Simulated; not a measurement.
**Preparing Li3VO4 (Pmn2_1) as a host crystal**

Before any defect goes in: Li3VO4 (Pmn2_1) at rest, and how it screens a charge.

Program: an electronic-structure code. Level of theory: plane-wave PAW DFPT, PBEsol; dielectric tensors, Born charges and zone-centre modes of the host, in the first sound run; inputs show where later runs differ. Results are calculated unless marked as measured.

## (1) Set-up

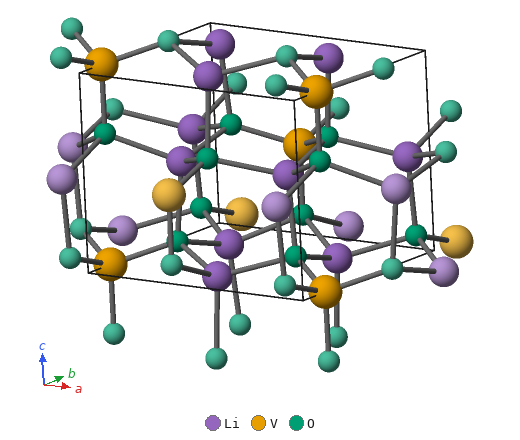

The cell as given, from a free direction (lithium purple, vanadium orange, oxygen teal). Some periodic images of atoms are drawn too.

## (2) Dielectric tensors of the host

The response to a uniform electric field gives the electronic dielectric tensor.

Input file eps/input.yaml:

```yaml
crystal:
  lattice:
    - [6.2860121637, 0.0, 0.0]
    - [0.0, 5.4179606667, 0.0]
    - [0.0, 0.0, 4.9216573602]
  atoms:
    - { symbol: Li, position: [0.2474881719, 0.6681101322, 0.0101788941] }
    - { symbol: Li, position: [0.2525118281, 0.3318898678, 0.5101788941] }
    - { symbol: Li, position: [0.7474881719, 0.3318898678, 0.5101788941] }
    - { symbol: Li, position: [0.7525118281, 0.6681101322, 0.0101788941] }
    - { symbol: Li, position: [0.5, 0.166561387, 0.0106753063] }
    - { symbol: Li, position: [0.0, 0.833438613, 0.5106753063] }
    - { symbol: V, position: [0.0, 0.1698839156, 0.0010531628] }
    - { symbol: V, position: [0.5, 0.8301160844, 0.5010531628] }
    - { symbol: O, position: [0.2248132567, 0.319879994, 0.1105051413] }
    - { symbol: O, position: [0.0, 0.1726412298, 0.6536562196] }
    - { symbol: O, position: [0.7751867433, 0.319879994, 0.1105051413] }
    - { symbol: O, position: [0.2751867433, 0.680120006, 0.6105051413] }
    - { symbol: O, position: [0.7248132567, 0.680120006, 0.6105051413] }
    - { symbol: O, position: [0.5, 0.1310079893, 0.6090432405] }
    - { symbol: O, position: [0.0, 0.8689920107, 0.1090432405] }
    - { symbol: O, position: [0.5, 0.8273587702, 0.1536562196] }
basis:
  ecutwfc: 420
hamiltonian:
  xc: pbesol
kpoints:
  mp_grid: { grid: [4, 5, 5] }
scf:
  occupations: { method: fixed }
  max_iter: 100
phonons:
  method: dfpt
  dielectric: true
  rigid_motions: translations
```

Launch:

```sh
dft run input.yaml --threads 4 --pin off --max-ram 7536MiB --backend cpu --events-out ev --progress --plain --runs-dir out
```

Numbers of over 12 decimals in the logs are rounded to 6 here.

What it wrote:

```text
[... repeated set-up lines and file paths are left out, and long positions are rounded to six places ...]
Engine: dft, x86_64-unknown-linux-gnu
Pseudopotentials: kind: paw
Pseudopotential: Li, paw, valence charge 3, recommended cutoff 420 eV (normal), Li.paw
Pseudopotential: V, paw, valence charge 13, recommended cutoff 420 eV (normal), V.paw
Pseudopotential: O, paw, valence charge 6, recommended cutoff 420 eV (normal), O.paw
Functional definition: PBEsol
  exchange = pbesol_x
  correlation = pbesol_c
Crystal: 16 atoms, lattice volume = 167.619 Å³
Basis set: ecut = 420 eV, 3271 PW (Γ), exchange–correlation on 96×80×72 points (8 copies of the dense FFT grid, shifted against one another)
Bands: 62, of which v1, the nominal top of the filled ones, is band 46 counted from 1 (45 counted from 0)
Symmetry: 4 space group operations
k-points: 51 of 100 (irreducible under 1 space group operation, time reversal used)
Non-local potential: Li, projectors of the file, l = 0: 3, l = 1: 2, l = 2: 1
Non-local potential: V, projectors of the file, l = 0: 3, l = 1: 2, l = 2: 3, l = 3: 1
Non-local potential: O, projectors of the file, l = 0: 2, l = 1: 2, l = 2: 1
PAW form: soft (Blöchl's): semilocal exchange-correlation on the pseudo side does not see the compensation charge
PAW frozen core: V, regenerated for the run's functional, and the local potential with it (the file was generated under x = pbe(κ = 0.804, μ = 0.219515), c = pbe(β = 0.066725))
PAW frozen core: O, regenerated for the run's functional, and the local potential with it (the file was generated under x = pbe(κ = 0.804, μ = 0.219515), c = pbe(β = 0.066725))
PAW one-centre angular grid: Li, 110 points (default); XC on 64 Gauss nodes
PAW one-centre angular grid: V, 590 points (default); XC on 64 Gauss nodes
PAW one-centre angular grid: O, 110 points (default); XC on 64 Gauss nodes
Initial density: superposition of atomic densities (neutral atoms: chi_scale 0, normalization atom), corrected by the library's trained network
Initial wavefunctions: pseudopotential atomic-orbital guess
Functional: x = pbesol(κ = 0.804, μ = 0.123457), c = pbesol(β = 0.046)
SCF iter   1: F=—  HF=-11493.381105 eV  |F-HF|=—  |Δ(HF+E_count)|=         —  Δρ=1.26e-2  dr2=2.15e-1  ethr=1.77e-3  ⟨swp⟩=4.0  Hψ=9229  notcnv=0  defer=612
preconditioner: auto → Resta (q_TF=auto, 2.469 Å⁻¹)  ε∞=4.8  [insulator: Δε(μ)=3.993 eV  Ē_g=11.782 eV  n_scr=38 (ndim 8)  ℏωp=22.9 eV  f_vac=0.043  ε∞_Penn≈4.8]
SCF iter   2: F=—  HF=-11493.343956 eV  |F-HF|=—  |Δ(HF+E_count)|=   3.71e-2  Δρ=7.93e-3  dr2=1.14e-1  ethr=2.34e-4  ⟨swp⟩=2.2  Hψ=4841  notcnv=0  defer=655
SCF iter   3: F=—  HF=-11493.330883 eV  |F-HF|=—  |Δ(HF+E_count)|=   1.31e-2  Δρ=2.95e-3  dr2=1.72e-2  ethr=1.24e-4  ⟨swp⟩=2.0  Hψ=3978  notcnv=0  defer=612
SCF iter   4: F=—  HF=-11493.328658 eV  |F-HF|=—  |Δ(HF+E_count)|=   2.23e-3  Δρ=1.00e-3  dr2=2.04e-3  ethr=1.87e-5  ⟨swp⟩=2.0  Hψ=3880  notcnv=0  defer=708
SCF iter   5: F=—  HF=-11493.328613 eV  |F-HF|=—  |Δ(HF+E_count)|=   4.44e-5  Δρ=4.30e-4  dr2=3.10e-4  ethr=2.21e-6  ⟨swp⟩=2.0  Hψ=3797  notcnv=0  defer=714
SCF iter   6: F=—  HF=-11493.328605 eV  |F-HF|=—  |Δ(HF+E_count)|=   8.20e-6  Δρ=1.24e-4  dr2=2.67e-5  ethr=3.37e-7  ⟨swp⟩=2.0  Hψ=4040  notcnv=0  defer=612
SCF iter   7: F=—  HF=-11493.328613 eV  |F-HF|=—  |Δ(HF+E_count)|=   7.49e-6  Δρ=2.63e-5  dr2=1.09e-6  ethr=2.90e-8  ⟨swp⟩=2.0  Hψ=3731  notcnv=0  defer=612
SCF iter   8: F=—  HF=-11493.328615 eV  |F-HF|=—  |Δ(HF+E_count)|=   2.94e-6  Δρ=8.25e-6  dr2=1.38e-7  ethr=1.18e-9  ⟨swp⟩=2.0  Hψ=3671  notcnv=0  defer=612
SCF iter   9: F=—  HF=-11493.328616 eV  |F-HF|=—  |Δ(HF+E_count)|=   1.66e-7  Δρ=4.19e-6  dr2=3.10e-8  ethr=1.50e-10  ⟨swp⟩=2.0  Hψ=3770  notcnv=0  defer=612
SCF iter  10: F=—  HF=-11493.328616 eV  |F-HF|=—  |Δ(HF+E_count)|=   3.95e-9  Δρ=3.17e-6  dr2=1.54e-8  ethr=3.37e-11  ⟨swp⟩=2.0  Hψ=4111  notcnv=0  defer=612
SCF iter  11: F=—  HF=-11493.328616 eV  |F-HF|=—  |Δ(HF+E_count)|=   1.52e-9  Δρ=6.92e-7  dr2=9.16e-10  ethr=1.67e-11  ⟨swp⟩=2.0  Hψ=3762  notcnv=0  defer=612
SCF iter  12: F=—  HF=-11493.328616 eV  |F-HF|=—  |Δ(HF+E_count)|=  3.18e-10  Δρ=7.84e-7  dr2=1.24e-9  ethr=1.00e-12  ⟨swp⟩=2.1  Hψ=4058  notcnv=0  defer=612
SCF iter  13: F=-11493.328616 eV  HF=-11493.328616 eV  |F-HF|=2.73e-11  |Δ(HF+E_count)|=  7.28e-11  Δρ=1.24e-7  dr2=3.36e-11  ethr=1.00e-12  ⟨swp⟩=11.2  Hψ=19035  notcnv=0
SCF 1 converged in 13 iterations: F = -11493.328616 eV  dr2 = 3.36e-11
  greatest PAW one-centre occupation: 1.000 electrons in one spin orbital (limit 2), on the Li atom at site 3 (counted from 0), in its partial waves of l = 0
NSCF: frozen V_eff on 6 k-points
DFPT response loops at Γ: preconditioner auto → Resta (q_TF=auto, 2.469 Å⁻¹)  ε∞=3.8 (no band partly filled); β = 1.00, the filter's whole step (`scf.mixing.beta` (0.50) is not read by the response loops at its default; [...]
SCF converged after 13 iterations
Free energy (F): -11493.328616 eV
Harris-Foulkes:  -11493.328616 eV  (|F-HF|=2.73e-11)
Internal energy: -11493.328616 eV  (E = F + TS)
E sigma→0 (E₀):  -11493.328616 eV
Fermi energy:    3.083342 eV
--- Per-component energies (eV) ---
  E_band       = -1231.913539
  E_kinetic    = 2208.382237
  E_local      = -7278.779334  (includes V_loc(G=0)·N_el)
  E_nonlocal   = 89.939660
  E_hartree    = 2826.969276
  E_xc         = -908.260702
  E_vxc        = -1163.665022  (∫ρ·V_xc dr)
  E_paw        = -3503.801704  (= ΣΔE_a)
  E_vpaw       = -741.750343  (= ΣTr[D̂ρ^β])
  E_aug_tail   = 0.020409  (compensation charges beyond the density's cutoff)
  E_ewald      = -4928.380118
  E_core_change = 0.581661  (= ΣΔE_core)
  E_smearing   = -0.000000  (= −TS)
  E_closure    = 0.000000  (closes the sum)
  Σ components = -11493.328616   (vs F -11493.328616, Δ=0.00e0)
--- Band table (eV; the first three rows and the last of 51) ---
  k-point 0: bands = ["-59.7505", "-59.7504", "-38.2767", "-38.2754", [... 54 left out ...] "13.0429", "13.5903", "13.6674", "14.1354"]
  k-point 1: bands = ["-59.7505", "-59.7504", "-38.2764", "-38.2754", [... 54 left out ...] "12.8120", "12.9330", "13.6092", "14.1374"]
  [... further k-points left out ...]
--- Phonons (Γ-DFPT): 18 representative perturbations + reference, on 51 of 100 k-points (Σ response iterations 72) ---
  k mesh reduced under 1 symmetry operation, with k and −k counted as one. Each operation leaves every solved perturbation unchanged. A smaller set is not considered because the run solves the response to a homogeneous field
  ASR residual: 2.960e-4 → 0.000e0 eV/Å²; symmetrization residual: 2.957e-6 eV/Å²
  ASR residual per site (eV/Å²): 2.96e-4 2.96e-4 2.96e-4 2.96e-4 2.72e-4 2.72e-4 9.02e-5 9.02e-5 2.22e-4 1.05e-4 2.22e-4 2.22e-4 2.22e-4 2.03e-4 2.03e-4 1.05e-4
  Γ frequencies (cm⁻¹): 0.00 0.00 0.00 138.76 156.40 165.97 178.70 213.40 231.08 237.29 244.21 288.56 291.36 311.30 315.82 335.57 347.66 348.41 355.64 362.04 365.65 382.81 384.93 391.69 396.36 400.26 408.45 418.76 418.80 419.74 434.97 440.71 442.57 444.62 [...]
  ε∞ (high-frequency dielectric tensor):
        3.249891     0.000000     0.000000
        0.000000     3.128499     0.000000
        0.000000     0.000000     3.325648
  ε⁰ (static dielectric tensor: ions relaxed, cell fixed):
        6.647120    -0.000000     0.000000
       -0.000000     6.292174    -0.000000
        0.000000    -0.000000     7.704285
  ε⁰ − ε∞ (ionic part):
        3.397229    -0.000000     0.000000
       -0.000000     3.163675    -0.000000
        0.000000    -0.000000     4.378636
  softest optical mode at Γ: 138.76 cm⁻¹; the repairs (sum rule, projections) moved no ω² at Γ by more than (4.20 cm⁻¹)²
  Born effective charges Z* (e; rows j = field, columns β = displacement):
    site 0:
         0.97291    0.17112   -0.16176
        -0.17730    1.25578   -0.03201
         0.22986    0.15150    1.11569
    site 1:
         0.97291    0.17112    0.16176
        -0.17730    1.25578    0.03201
        -0.22986   -0.15150    1.11569
    site 2:
         0.97291   -0.17112   -0.16176
         0.17730    1.25578    0.03201
         0.22986   -0.15150    1.11569
    site 3:
         0.97291   -0.17112    0.16176
         0.17730    1.25578   -0.03201
        -0.22986    0.15150    1.11569
    site 4:
         1.35581    0.00000    0.00000
         0.00000    0.84002    0.06279
         0.00000   -0.28511    1.13604
    site 5:
         1.35581    0.00000    0.00000
         0.00000    0.84002   -0.06279
         0.00000    0.28511    1.13604
    site 6:
         3.20700    0.00000    0.00000
         0.00000    2.80442    0.01348
         0.00000   -0.06070    3.33266
    site 7:
         3.20700    0.00000    0.00000
         0.00000    2.80442   -0.01348
         0.00000    0.06070    3.33266
    site 8:
        -2.28008   -0.83331   -0.51102
        -0.56165   -1.44680   -0.25047
        -0.51292   -0.23374   -1.23687
    site 9:
        -0.94912   -0.00000    0.00000
         0.00000   -0.81516   -0.00038
         0.00000    0.02670   -2.99775
    site 10:
        -2.28008    0.83331    0.51102
[...]
site 11:
[...]
site 12:
[...]
site 13:
[...]
site 14:
[...]
site 15:
[...]
Z* charge neutrality: 5.109e-5 e pre-enforcement
  k-mesh period / interband length: 24.6 Å / 1.06 Å = 23.25 at k = (0.0000, 0.0000, 0.0000), direct gap 4.306 eV — 14 or more, which is no proof of convergence
  optical modes at Γ without the LO–TO term, one row a degenerate level:
      ω (cm⁻¹)  modes    IR ((D/Å)²/amu)
[...]
optical modes at Γ + LO–TO along q̂ = [1.0000, 0.0000, 0.0000]:
      ω (cm⁻¹)  modes    IR ((D/Å)²/amu)
[...]
optical modes at Γ + LO–TO along q̂ = [0.0000, 1.0000, 0.0000]:
      ω (cm⁻¹)  modes    IR ((D/Å)²/amu)
[...]
optical modes at Γ + LO–TO along q̂ = [0.0000, 0.0000, 1.0000]:
      ω (cm⁻¹)  modes    IR ((D/Å)²/amu)
[...]
457.77      1             0.0000
        464.68      1             3.9075
        496.76      1             0.0464
        511.78      1            16.0314
        788.74      1            40.8899
        799.67      1             0.0216
        815.86      1             0.0365
        827.53      1             0.0617
        831.20      1            19.8283
        838.55      1             9.9170
        839.26      1             0.0000
        906.38      1            59.5495
```

Wall time 4.5 min (4 threads of Intel Xeon 6975P-C (Granite Rapids), shared host); peak memory 2.4 GiB.

Electronic dielectric tensor:

```
3.25 0.00 0.00
0.00 3.13 0.00
0.00 0.00 3.33
```

Static dielectric tensor:

```
6.65 0.00 0.00
0.00 6.29 0.00
0.00 0.00 7.70
```

The principal values of the electronic dielectric tensor are 3.13, 3.25 and 3.33. The principal values of the static dielectric tensor are 6.29, 6.65 and 7.70.

## (3) Primitive cell on a dense mesh

A dense mesh gives the host's converged energy, against which the supercell's sampling is tested.

This step: plane-wave PAW DFT, PBEsol; single point of the host's primitive cell on a dense mesh.

dense/input.yaml, as its differences from eps/input.yaml of step 2:

```diff
@@ -24,2 +24,3 @@
   ecutwfc: 420
+  xc_grid: 2
 hamiltonian:
@@ -27,9 +28,5 @@
 kpoints:
-  mp_grid: { grid: [4, 5, 5] }
+  mp_grid: { grid: [5, 5, 6] }
 scf:
-  occupations: { method: fixed }
-  max_iter: 100
-phonons:
-  method: dfpt
-  dielectric: true
-  rigid_motions: translations
+  occupations: { method: fermi_dirac, width: 0.01 }
+  max_iter: 80
```

What it wrote:

```text
[...]
Crystal: 16 atoms, lattice volume = 167.619 Å³
Basis set: ecut = 420 eV, 3271 PW (Γ), exchange–correlation on 90×80×72 points (8 copies of the dense FFT grid, shifted against one another)
Bands: 62, of which v1, the nominal top of the filled ones, is band 46 counted from 1 (45 counted from 0)
Symmetry: 4 space group operations
[...]
k-points: 36 of 150 (time reversal used)
[...]
SCF iter   1: F=—  HF=-11493.381266 eV  |F-HF|=—  |Δ(HF+E_count)|=         —  Δρ=1.26e-2  dr2=2.15e-1  ethr=1.77e-3  ⟨swp⟩=6.0  Hψ=7716  notcnv=0  defer=95
[...]
SCF iter   3: F=—  HF=-11493.331129 eV  |F-HF|=—  |Δ(HF+E_count)|=   1.32e-2  Δρ=2.95e-3  dr2=1.72e-2  ethr=1.25e-4  ⟨swp⟩=2.0  Hψ=2808  notcnv=0  defer=180
automatic band count: iteration 3 solves 55 bands in place of 62: the levels show a gap, and the empty bands left out lie too high to hold charge; the band table lists the bands solved (type scf.n_extra_bands for more)
SCF iter   4: F=—  HF=-11493.328897 eV  |F-HF|=—  |Δ(HF+E_count)|=   2.23e-3  Δρ=9.95e-4  dr2=2.00e-3  ethr=1.86e-5  ⟨swp⟩=2.0  Hψ=2806  notcnv=0  defer=180
[...]
SCF iter   8: F=-11493.328792 eV  HF=-11493.328792 eV  |F-HF|=1.14e-7  |Δ(HF+E_count)|=   1.90e-6  Δρ=8.30e-6  dr2=1.40e-7  ethr=1.82e-10  ⟨swp⟩=2.0  Hψ=3781  notcnv=0
SCF 1 converged in 8 iterations: F = -11493.328792 eV  dr2 = 1.40e-7
[...]
SCF converged after 8 iterations
Free energy (F): -11493.328792 eV
[...]
Internal energy: -11493.328792 eV  (E = F + TS)
E sigma→0 (E₀):  -11493.328792 eV
Fermi energy:    5.114258 eV
[...]
```

It took 4.3 s on 4 threads; peak memory 0.68 GiB.

(Continued in part 2 of 3.)

[Logs are printed without paths, hosts, clocks, repeated set-up lines and the standing remarks that a program may print on its own settings, such as how far it seeks lower states.]

[Hosts, paths, dates, database ids (printed as entryN), source tags and the programs' standing remarks are cut or masked in the printed files.]

[Runs of the host that timed out are not shown.]

[For some hosts the program warned that the k-mesh of the response run may be too coarse for force constants and the static dielectric constant; such warnings are not always shown.]
